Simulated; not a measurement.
# Ge: an energy map of one atom

The task, for Ge: map the energy of atom 1 (Ge) over a plane.

Method: DFT PBEsol, scalar-relativistic, plane waves, PAW.

### Step 1. Starting point

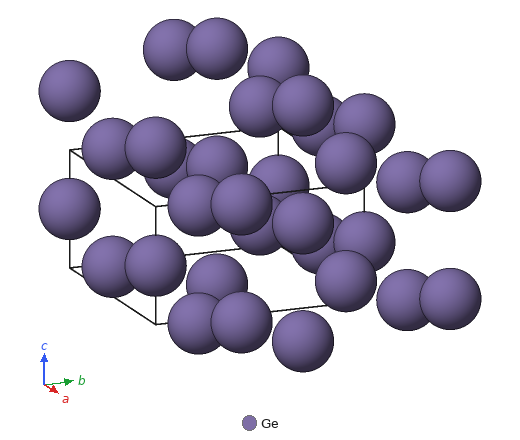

The starting structure, seen slightly off an axis (germanium purple). 2×1×2 cells are drawn. Atoms on the faces are drawn again on the opposite ones. The cell drawn here is the conventional one.

Coordinates:

```cif
data_structure
_symmetry_space_group_name_H-M 'I4_1/amd:1'
_symmetry_Int_Tables_number 141
_cell_length_a 5.1490
_cell_length_b 5.1490
_cell_length_c 2.7948
_cell_angle_alpha 90.000
_cell_angle_beta 90.000
_cell_angle_gamma 90.000
_cell_volume 74.10
loop_
_atom_site_label
_atom_site_type_symbol
_atom_site_symmetry_multiplicity
_atom_site_Wyckoff_symbol
_atom_site_fract_x
_atom_site_fract_y
_atom_site_fract_z
_atom_site_occupancy
Ge1 Ge 4 b 0.00000 0.50000 0.75000 1
```

It goes back to an entry of the Materials Project, which need not be the stable form.

The cell is taken as given, not relaxed at this level.

### Step 2. Zero of energy

Reference values: F = -8506.6662 eV; pressure -0.71 GPa; largest force 0.000 eV/Å; gap on the mesh none (metal). It was computed beforehand with the settings of the runs below.

### Step 3. Next: an energy map of one atom

Atom 1 (Ge) is moved by p along (1.000, 0.000, 0.000) and q along (0.000, 1.000, 0.000) (Å), all else fixed; its images in the other cells move with it. Points alike by symmetry are run once.

### Step 4. p = -0.300, q = -0.300

Input file input.yaml:

```yaml
crystal:
  lattice:
    - [-2.574489719, 2.574489719, 1.3974126432]
    - [2.574489719, -2.574489719, 1.3974126432]
    - [2.574489719, 2.574489719, -1.3974126432]
  atoms:
    - { symbol: Ge, position: [0.1917360268, 0.6917360268, 0.3834720536] }
    - { symbol: Ge, position: [0.5, 0.5, 0.0] }
basis:
  ecutwfc: 420
kpoints:
  mp_grid: { grid: [20, 20, 20] }
hamiltonian:
  xc: pbesol
scf:
  occupations: { method: gaussian, width: 0.15 }
output:
  forces: true
  stress: true
  eigenvalues: true
  write_density: true
  write_potential: true
  elf: true
  volumetric_format: npy
```

Run with:

```console
> dft run input.yaml --threads 1 --pin off --max-ram 2560MiB --backend cpu --events-out ev --progress --plain --runs-dir out
```

Log, shortened:

```text
Warning: RAYON_NUM_THREADS=1 ignored (pool sized by the plan → 1); use --threads N
[...]
Pseudopotentials: kind: paw
Pseudopotential: Ge, paw, valence charge 14, recommended cutoff 420 eV (normal), Ge.paw
Functional definition: PBEsol
[...]
Crystal: 2 atoms, lattice volume = 37.048 Å³
Basis set: ecut = 420 eV, 733 PW (Γ), exchange–correlation on 54×54×54 points (8 copies of the dense FFT grid, shifted against one another)
Bands: 18, of which v1, the nominal top of the filled ones, is band 14 counted from 1 (13 counted from 0)
Symmetry: 4 space group operations
Space group: C2/c (ITA 15), of the structure as read, at distance tolerance 3.3e-5 Å
k-points: 2112 of 8000
[...]
SCF iter   1: F=—  HF=-8506.290236 eV  |F-HF|=—  |Δ(HF+E_count)|=         —  Δρ=2.31e-3  dr2=1.24e-3  ethr=1.77e-3  ⟨swp⟩=5.1  Hψ=161289  notcnv=0
[...]
SCF iter   6: F=-8506.288986 eV  HF=-8506.288986 eV  |F-HF|=1.02e-9  |Δ(HF+E_count)|=   2.03e-8  Δρ=4.51e-6  dr2=4.20e-9  ethr=3.06e-10  ⟨swp⟩=5.8  Hψ=213387  notcnv=0
[...]
SCF converged after 6 iterations
Free energy (F): -8506.288986 eV
[...]
E sigma→0 (E₀):  -8506.283811 eV
Entropy (-TS):   -0.010350 eV (-5.175 meV/atom)
Fermi energy:    11.051319 eV
[...]
--- Forces (eV/Å), atoms counted from 1 ---
  atom   1  Ge     1.34473293     1.34473293     0.00000000
  atom   2  Ge    -1.34473293    -1.34473293     0.00000000
[...]
--- Stress (GPa, compression-positive) ---
        6.718484      -0.555886      -1.918746
       -0.555886       6.718484       1.918746
       -1.918745       1.918745       3.215924
  P = ⅓ Tr σ = 5.5510 GPa (55.510 kbar)
--- Band table (eV; the first three rows and the last of 2112) ---
  k-point 0: bands = ["-13.7980", "-13.7496", "-13.7032", "-13.6956", "-13.5836", "-13.5656", "-13.5368", "-13.5321", "-13.4915", "-13.3969", "-2.5696", "7.1087", "8.2879", "9.1690", "13.3220", "18.4946", "18.9615", "19.5500"]
[...]
```

Wall time 91 s (1 thread of Arm Neoverse V1, shared host); peak memory 1.2 GiB.

Axes a, b and c in the maps are those of this run's conventional cell (a, b, c = 2.795, 7.282, 3.900 Å).

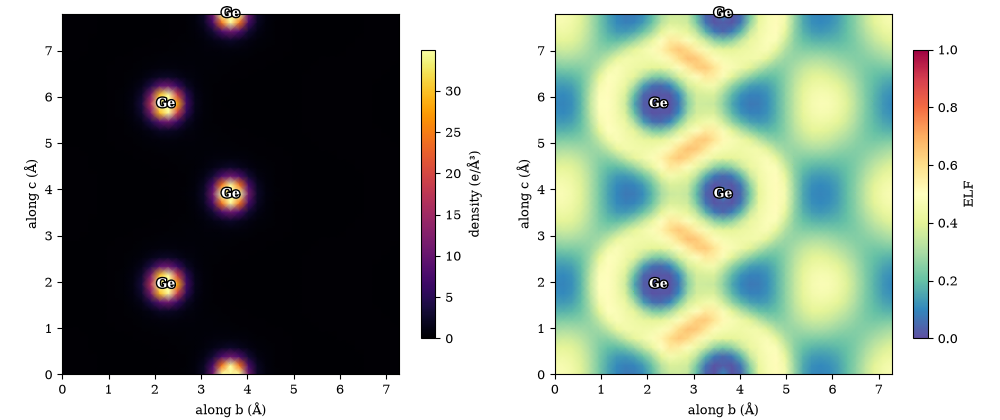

Density (left) and ELF (right) in a lattice plane of the grid's cell (edges 7.28 and 3.90 Å, at 0.000 of the third edge), which holds Ge. Only atoms in the plane are labelled; the density scale stops at 34.99 e/Å³. Both are smooth fields of the valence electrons: close to the nuclei they are not physical.

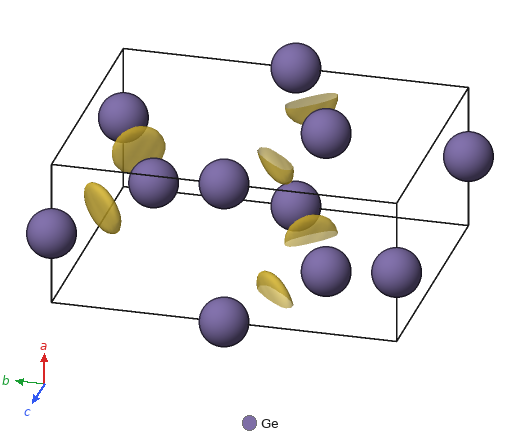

Surface of ELF = 0.60, drawn in one cell.

Maxima of ELF outside the ion cores: 0.66 on the Ge–Ge line, 1.2 Å from Ge.

### Step 5. Changing settings: xc r2scan, occupations.method cold, accuracy low, ecutwfc left out

Input file input.yaml:

```yaml
crystal:
  lattice:
    - [-2.574489719, 2.574489719, 1.3974126432]
    - [2.574489719, -2.574489719, 1.3974126432]
    - [2.574489719, 2.574489719, -1.3974126432]
  atoms:
    - { symbol: Ge, position: [0.1917360268, 0.6917360268, 0.3834720536] }
    - { symbol: Ge, position: [0.5, 0.5, 0.0] }
kpoints:
  mp_grid: { grid: [20, 20, 20] }
hamiltonian:
  xc: r2scan
scf:
  occupations: { method: cold, width: 0.15 }
output:
  forces: true
  eigenvalues: true
  stress: true
accuracy: low
```

Run with:

```console
> dft run input.yaml --threads 1 --pin off --max-ram 2560MiB --backend cpu --events-out ev --progress --plain --runs-dir out
```

Log, shortened:

```text
settings of this run that can trade accuracy for cost: accuracy: low. Do not mix this run's numbers with those of runs without the same settings; the input reference describes each key
Warning: RAYON_NUM_THREADS=1 ignored (pool sized by the plan → 1); use --threads N
[...]
[... 1 set-up line as earlier in the session ...]
Pseudopotential: Ge, paw, valence charge 14, recommended cutoff 500 eV (meta_gga), Ge.paw
Functional definition: r2SCAN
[...]
Crystal: 2 atoms, lattice volume = 37.048 Å³
Basis set: ecut = 500 eV, 909 PW (Γ), exchange–correlation on 90×90×90 points (27 copies of the dense FFT grid, shifted against one another)
Bands: 18, of which v1, the nominal top of the filled ones, is band 14 counted from 1 (13 counted from 0)
[... 2 set-up lines as earlier in the session ...]
k-points: 2112 of 8000
[...]
Free energy (F): -8604.720603 eV
[...]
E sigma→0 (E₀):  -8604.720469 eV
Entropy (-TS):   -0.000403 eV (-0.202 meV/atom)
Fermi energy:    11.093408 eV
[...]
--- Forces (eV/Å), atoms counted from 1 ---
  atom   1  Ge     1.31135946     1.31135946     0.00000000
  atom   2  Ge    -1.31135946    -1.31135946     0.00000000
[...]
--- Stress (GPa, compression-positive) ---
        7.882697       0.118138      -1.329729
        0.118138       7.882697       1.329729
       -1.329729       1.329729       4.898692
  P = ⅓ Tr σ = 6.8880 GPa (68.880 kbar)
--- Band table (eV; the first three rows and the last of 2112) ---
  k-point 0: bands = ["-14.4744", "-14.4278", "-14.3788", "-14.3662", "-14.2507", "-14.2320", "-14.1997", "-14.1964", "-14.1493", "-14.0527", "-3.1755", "7.0790", "8.0820", "9.0482", "13.7310", "18.9412", "19.4475", "20.0106"]
[...]
settings of this run that can trade accuracy for cost: accuracy: low. Do not mix this run's numbers with those of runs without the same settings; the input reference describes each key
```

Wall time 2.5 min (1 thread of Arm Neoverse V1, shared host); peak memory 1.6 GiB.

| run | ending | energy change | pressure (GPa) | gap (eV) | force (eV/Å) | cycles | time |
| --- | --- | --- | --- | --- | --- | --- | --- |
| step 4 | converged | - | 5.6 | 0.00 | 1.90 | 6 | 91 s |
| variant | converged | not comparable | 6.9 | 0.00 | 1.85 | 7 | 2.5 min |

A change of functional puts the total energy on another scale; the pressure goes from 5.6 to 6.9 GPa and the largest force goes from 1.90 to 1.85 eV/Å. The smearing, accuracy level and cutoff changed too.

### Step 6. Point p = -0.300, q = 0.000

Changes to input.yaml since step 4:

```diff
@@ -6,3 +6,3 @@
   atoms:
-    - { symbol: Ge, position: [0.1917360268, 0.6917360268, 0.3834720536] }
+    - { symbol: Ge, position: [0.25, 0.6917360268, 0.4417360268] }
     - { symbol: Ge, position: [0.5, 0.5, 0.0] }
@@ -20,5 +20 @@
   eigenvalues: true
-  write_density: true
-  write_potential: true
-  elf: true
-  volumetric_format: npy
```

Run with:

```console
> dft run input.yaml --threads 1 --pin off --max-ram 2560MiB --backend cpu --events-out ev --progress --plain --runs-dir out
```

Log, shortened:

```text
[...]
SCF converged after 6 iterations
Free energy (F): -8506.463568 eV
[...]
E sigma→0 (E₀):  -8506.459066 eV
Entropy (-TS):   -0.009005 eV (-4.502 meV/atom)
Fermi energy:    11.023839 eV
[...]
--- Forces (eV/Å), atoms counted from 1 ---
  atom   1  Ge     1.56497976     0.00000000    -0.38376761
  atom   2  Ge    -1.56497976     0.00000000     0.38376761
[...]
--- Stress (GPa, compression-positive) ---
        9.851521       0.000000      -2.684052
        0.000000      -3.387255       0.000000
       -2.684052       0.000000       1.515798
  P = ⅓ Tr σ = 2.6600 GPa (26.600 kbar)
--- Band table (eV; the first three rows and the last of 2112) ---
  k-point 0: bands = ["-13.7551", "-13.6836", "-13.6534", "-13.6515", "-13.5326", "-13.5282", "-13.5256", "-13.5106", "-13.4490", "-13.3625", "-2.4288", "7.0408", "8.5938", "8.8470", "13.7265", "18.7480", "19.0659", "19.0789"]
[...]
```

It took 66 s on 1 thread of Arm Neoverse V1, shared host; peak memory 1.3 GiB.

(Continued in part 2 of 2.)
